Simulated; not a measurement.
# Hg: single points about a listed cell

A set of self-consistent runs on Hg under moves of single atoms, random distortions, further strains and shifts, distortions that keep the symmetry, to map its energy surface near the listed cell.

Program: an electronic-structure code. Level of theory: DFT PBEsol, scalar-relativistic, plane waves, PAW. These are calculated values, not measurements.

## (1) Starting point

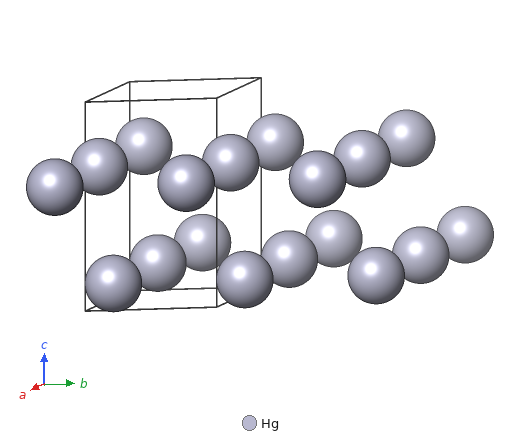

The starting structure, seen slightly off an axis (mercury light grey). 3×3×1 cells are drawn.

Structure file:

```xyz
2
Lattice="3.4618 0.0000 0.0000 -1.7309 2.9980 0.0000 0.0000 0.0000 5.4875" Properties=species:S:1:pos:R:3 pbc="T T T"
Hg    1.7309    0.9993    4.1157
Hg    0.0000    1.9987    1.3719
```

The structure comes from the Materials Project (structure only).

## (2) A change within a subgroup

Against the listed cell: strain xx, yy, zz, yz, xz, xy = +4.2, +4.2, -1.8, +0.0, +0.0, +0.0 %; atoms moved by 0.15 Å root mean square, at most 0.15 Å.

input.yaml reads:

```yaml
crystal:
  lattice:
    - [3.6080018594, 0.0, 0.0]
    - [-1.8040009297, 3.1246212671, 0.0]
    - [0.0, 0.0, 5.3900345471]
  atoms:
    - { symbol: Hg, position: [0.66666667, 0.33333333, 0.7226653886] }
    - { symbol: Hg, position: [0.33333333, 0.66666667, 0.2773346114] }
basis:
  ecutwfc: 420
kpoints:
  mp_grid: { grid: [12, 12, 8] }
hamiltonian:
  xc: pbesol
scf:
  occupations: { method: gaussian, width: 0.05 }
output:
  forces: true
  stress: true
  eigenvalues: true
  populations: true
```

What it wrote, cut to the lines that bear on the results:

```text
Warning: RAYON_NUM_THREADS=1 ignored (pool sized by the plan → 1); use --threads N
[...]
Pseudopotentials: kind: paw
Pseudopotential: Hg, paw, valence charge 20, recommended cutoff 420 eV (normal), Hg.paw
Functional definition: PBEsol
[...]
Crystal: 2 atoms, lattice volume = 60.765 Å³
Basis set: ecut = 420 eV, 1147 PW (Γ), exchange–correlation on 50×50×80 points (8 copies of the dense FFT grid, shifted against one another)
Bands: 24, of which v1, the nominal top of the filled ones, is band 20 counted from 1 (19 counted from 0)
Symmetry: 12 space group operations
Space group: P-3m1 (ITA 164), of the structure as read, at distance tolerance 3.9e-5 Å
k-points: 131 of 1152
[...]
SCF iter   1: F=—  HF=-27335.788192 eV  |F-HF|=—  |Δ(HF+E_count)|=         —  Δρ=2.47e-3  dr2=1.86e-3  ethr=1.77e-3  ⟨swp⟩=5.9  Hψ=12156  notcnv=0
[...]
SCF iter   6: F=-27335.789070 eV  HF=-27335.789070 eV  |F-HF|=1.96e-9  |Δ(HF+E_count)|=   3.45e-8  Δρ=2.70e-6  dr2=6.32e-9  ethr=2.50e-10  ⟨swp⟩=4.3  Hψ=10708  notcnv=0
[...]
SCF converged after 6 iterations
Free energy (F): -27335.789070 eV
[...]
E sigma→0 (E₀):  -27335.789059 eV
Entropy (-TS):   -0.000022 eV (-0.011 meV/atom)
Fermi energy:    9.892671 eV
[...]
--- Forces (eV/Å), atoms counted from 1 ---
  atom   1  Hg     0.00000000    -0.00000000     0.24439758
  atom   2  Hg     0.00000000     0.00000000    -0.24439758
[...]
--- Stress (GPa, compression-positive) ---
       -2.161886       0.000000       0.000000
        0.000000      -2.161886       0.000000
        0.000000       0.000000      -1.764045
  P = ⅓ Tr σ = -2.0293 GPa (-20.293 kbar)
--- Band table (eV; the first three rows and the last of 131) ---
  k-point 0: bands = ["-104.0634", "-104.0627", "-52.4662", "-52.4522", "-52.4522", "-52.4464", "-52.4464", "-52.4453", "2.8486", "3.3638", "3.8266", "3.8266", "3.9033", "3.9033", "4.1113", "4.2050", "4.2050", "4.6526", "4.6526", "9.0324", "10.0109", "19.6306", "19.6306", "21.5686"]
[...]
--- Löwdin populations: 2 sites ---
  site symbol       q [e]
     0     Hg     19.8718
     1     Hg     19.8718
  spilling = 0.006408 (of n_electrons = 40.000000)
```

Wall time 15 s (1 thread of an Arm CPU, shared host); peak memory 0.39 GiB.

Per atom:

```tsv
atom	Löwdin electrons
Hg1	19.87
Hg2	19.87
```

The Löwdin counts miss 0.26 of the 40 electrons, which the atomic orbitals do not span, so they are no charges.

## (3) A change within the space group

What differs from the listed cell: strain xx, yy, zz, yz, xz, xy = +1.1, +1.1, -7.9, +0.0, +0.0, +0.0 %.

input.yaml reads:

```yaml
crystal:
  lattice:
    - [3.5002357254, 0.0, 0.0]
    - [-1.7501178627, 3.0312930574, 0.0]
    - [0.0, 0.0, 5.0545807207]
  atoms:
    - { symbol: Hg, position: [0.66666667, 0.33333333, 0.75] }
    - { symbol: Hg, position: [0.33333333, 0.66666667, 0.25] }
basis:
  ecutwfc: 420
kpoints:
  mp_grid: { grid: [12, 12, 8] }
hamiltonian:
  xc: pbesol
scf:
  occupations: { method: gaussian, width: 0.05 }
output:
  forces: true
  stress: true
  eigenvalues: true
```

What it wrote, cut to the lines that bear on the results:

```text
Warning: RAYON_NUM_THREADS=1 ignored (pool sized by the plan → 1); use --threads N
[...]
[... 3 set-up lines as earlier in the session ...]
[...]
Crystal: 2 atoms, lattice volume = 53.630 Å³
Basis set: ecut = 420 eV, 1043 PW (Γ), exchange–correlation on 48×48×72 points (8 copies of the dense FFT grid, shifted against one another)
Bands: 24, of which v1, the nominal top of the filled ones, is band 20 counted from 1 (19 counted from 0)
Symmetry: 24 space group operations
Space group: P63/mmc (ITA 194), of the structure as read, at distance tolerance 3.8e-5 Å
k-points: 95 of 1152
[...]
SCF iter   1: F=—  HF=-27335.935187 eV  |F-HF|=—  |Δ(HF+E_count)|=         —  Δρ=3.00e-3  dr2=3.96e-3  ethr=1.77e-3  ⟨swp⟩=5.9  Hψ=8807  notcnv=0
[...]
SCF iter   6: F=-27335.934988 eV  HF=-27335.934988 eV  |F-HF|=1.90e-9  |Δ(HF+E_count)|=   5.47e-8  Δρ=4.96e-6  dr2=1.67e-8  ethr=2.50e-10  ⟨swp⟩=2.7  Hψ=8093  notcnv=0
[...]
SCF converged after 6 iterations
Free energy (F): -27335.934988 eV
[...]
E sigma→0 (E₀):  -27335.934755 eV
Entropy (-TS):   -0.000466 eV (-0.233 meV/atom)
Fermi energy:    12.071816 eV
[...]
--- Forces (eV/Å), atoms counted from 1 ---
  atom   1  Hg    -0.00000000     0.00000000     0.00000000
  atom   2  Hg     0.00000000    -0.00000000     0.00000000
[...]
--- Stress (GPa, compression-positive) ---
       -2.364597       0.000000       0.000000
        0.000000      -2.364597       0.000000
        0.000000       0.000000      -2.601092
  P = ⅓ Tr σ = -2.4434 GPa (-24.434 kbar)
--- Band table (eV; the first three rows and the last of 95) ---
  k-point 0: bands = ["-102.2438", "-102.2428", "-50.6516", "-50.6275", "-50.6275", "-50.6214", "-50.6204", "-50.6204", "4.1290", "4.9888", "5.7272", "5.7272", "5.7553", "5.7553", "5.8774", "5.8774", "5.9330", "6.5507", "6.5507", "11.6832", "11.7212", "22.1211", "22.1211", "23.7319"]
[...]
```

Wall time 8.1 s (1 thread of an Arm CPU, shared host); peak memory 0.36 GiB.

## (4) Random moves and strain, cell strained

What differs from the listed cell: strain xx, yy, zz, yz, xz, xy = +1.5, +1.2, -0.1, +0.3, +0.1, -0.8 %; atoms moved by 0.10 Å root mean square, at most 0.10 Å.

input.yaml reads:

```yaml
crystal:
  lattice:
    - [3.5143599087, -0.0294253819, 0.0026309753]
    - [-1.7826630826, 3.0500230886, 0.0070789546]
    - [0.0041705367, 0.0153651352, 5.4810180975]
  atoms:
    - { symbol: Hg, position: [0.6654586238, 0.3068257916, 0.7580363758] }
    - { symbol: Hg, position: [0.3345413762, 0.6931742084, 0.2419636242] }
basis:
  ecutwfc: 420
kpoints:
  mp_grid: { grid: [12, 12, 8] }
hamiltonian:
  xc: pbesol
scf:
  occupations: { method: gaussian, width: 0.05 }
output:
  forces: true
  stress: true
  eigenvalues: true
```

What it wrote, cut to the lines that bear on the results:

```text
Warning: RAYON_NUM_THREADS=1 ignored (pool sized by the plan → 1); use --threads N
[...]
[... 3 set-up lines as earlier in the session ...]
[...]
Crystal: 2 atoms, lattice volume = 58.462 Å³
Basis set: ecut = 420 eV, 1115 PW (Γ), exchange–correlation on 48×48×80 points (8 copies of the dense FFT grid, shifted against one another)
Bands: 24, of which v1, the nominal top of the filled ones, is band 20 counted from 1 (19 counted from 0)
Symmetry: 2 space group operations
Space group: P-1 (ITA 2), of the structure as read, at distance tolerance 3.9e-5 Å
k-points: 580 of 1152
[...]
SCF iter   1: F=—  HF=-27335.854986 eV  |F-HF|=—  |Δ(HF+E_count)|=         —  Δρ=2.68e-3  dr2=2.65e-3  ethr=1.77e-3  ⟨swp⟩=5.9  Hψ=53255  notcnv=0
[...]
SCF iter   6: F=-27335.855265 eV  HF=-27335.855265 eV  |F-HF|=2.88e-9  |Δ(HF+E_count)|=   9.10e-8  Δρ=5.12e-6  dr2=1.78e-8  ethr=2.50e-10  ⟨swp⟩=4.7  Hψ=48644  notcnv=0
[...]
SCF converged after 6 iterations
Free energy (F): -27335.855265 eV
[...]
E sigma→0 (E₀):  -27335.855095 eV
Entropy (-TS):   -0.000340 eV (-0.170 meV/atom)
Fermi energy:    10.404274 eV
[...]
--- Forces (eV/Å), atoms counted from 1 ---
  atom   1  Hg    -0.00593488     0.01173911    -0.08112185
  atom   2  Hg     0.00593488    -0.01173911     0.08112185
[...]
--- Stress (GPa, compression-positive) ---
       -2.649146       0.077168       0.025779
        0.077168      -2.440377      -0.112618
        0.025779      -0.112618      -2.596208
  P = ⅓ Tr σ = -2.5619 GPa (-25.619 kbar)
--- Band table (eV; the first three rows and the last of 580) ---
  k-point 0: bands = ["-103.4938", "-103.4934", "-51.8941", "-51.8808", "-51.8778", "-51.8770", "-51.8764", "-51.8760", "3.3036", "3.8859", "4.4604", "4.4875", "4.5251", "4.5485", "4.5899", "4.6695", "4.7624", "5.0714", "5.2631", "9.2764", "10.2002", "20.8100", "21.3083", "22.4202"]
[...]
```

It took 50 s on 1 thread of an Arm CPU, shared host; peak memory 0.75 GiB.

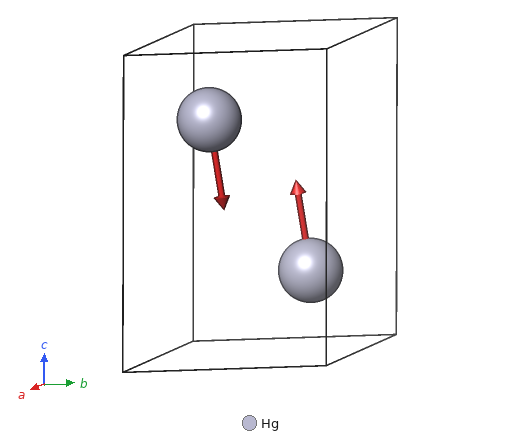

The distorted cell with the forces as red arrows; the longest stands for 0.08 eV/Å.

## (5) One atom moved

What differs from the listed cell: atom 2 (Hg) moved by 0.23 Å.

input.yaml reads:

```yaml
crystal:
  lattice:
    - [3.4618096384, 0.0, 0.0]
    - [-1.7309048192, 2.9980150899, 0.0]
    - [0.0, 0.0, 5.48754828]
  atoms:
    - { symbol: Hg, position: [0.66666667, 0.33333333, 0.75] }
    - { symbol: Hg, position: [0.3708581578, 0.7417163256, 0.25] }
basis:
  ecutwfc: 420
kpoints:
  mp_grid: { grid: [12, 12, 8] }
hamiltonian:
  xc: pbesol
scf:
  occupations: { method: gaussian, width: 0.05 }
output:
  forces: true
  stress: true
  eigenvalues: true
  populations: true
```

What it wrote, cut to the lines that bear on the results:

```text
Warning: RAYON_NUM_THREADS=1 ignored (pool sized by the plan → 1); use --threads N
[...]
[... 3 set-up lines as earlier in the session ...]
[...]
Crystal: 2 atoms, lattice volume = 56.953 Å³
Basis set: ecut = 420 eV, 1093 PW (Γ), exchange–correlation on 48×48×80 points (8 copies of the dense FFT grid, shifted against one another)
Bands: 24, of which v1, the nominal top of the filled ones, is band 20 counted from 1 (19 counted from 0)
Symmetry: 8 space group operations
Space group: Cmcm (ITA 63), of the structure as read, at distance tolerance 3.8e-5 Å
k-points: 215 of 1152
[...]
SCF iter   1: F=—  HF=-27335.883287 eV  |F-HF|=—  |Δ(HF+E_count)|=         —  Δρ=2.82e-3  dr2=3.13e-3  ethr=1.77e-3  ⟨swp⟩=5.9  Hψ=19709  notcnv=0
[...]
SCF iter   6: F=-27335.883386 eV  HF=-27335.883386 eV  |F-HF|=4.87e-10  |Δ(HF+E_count)|=   9.12e-8  Δρ=4.47e-6  dr2=1.12e-8  ethr=2.50e-10  ⟨swp⟩=4.6  Hψ=18277  notcnv=0
[...]
SCF converged after 6 iterations
Free energy (F): -27335.883386 eV
[...]
E sigma→0 (E₀):  -27335.883261 eV
Entropy (-TS):   -0.000251 eV (-0.126 meV/atom)
Fermi energy:    10.837985 eV
[...]
--- Forces (eV/Å), atoms counted from 1 ---
  atom   1  Hg     0.00000000     0.00717921     0.00000000
  atom   2  Hg     0.00000000    -0.00717921     0.00000000
[...]
--- Stress (GPa, compression-positive) ---
       -2.699458       0.000000       0.000000
        0.000000      -2.392517       0.000000
        0.000000       0.000000      -2.693053
  P = ⅓ Tr σ = -2.5950 GPa (-25.950 kbar)
--- Band table (eV; the first three rows and the last of 215) ---
[... band rows left out ...]
[...]
--- Löwdin populations: 2 sites ---
  site symbol       q [e]
     0     Hg     19.8462
     1     Hg     19.8462
  spilling = 0.007688 (of n_electrons = 40.000000)
```

Wall time 24 s (1 thread of an Arm CPU, shared host); peak memory 0.45 GiB.

By site:

```tsv
atom	Löwdin electrons
Hg1	19.85
Hg2	19.85
```

The Löwdin counts miss 0.31 of the 40 electrons, which the atomic orbitals do not span, so they are no charges.

[end of part 1 of 2]
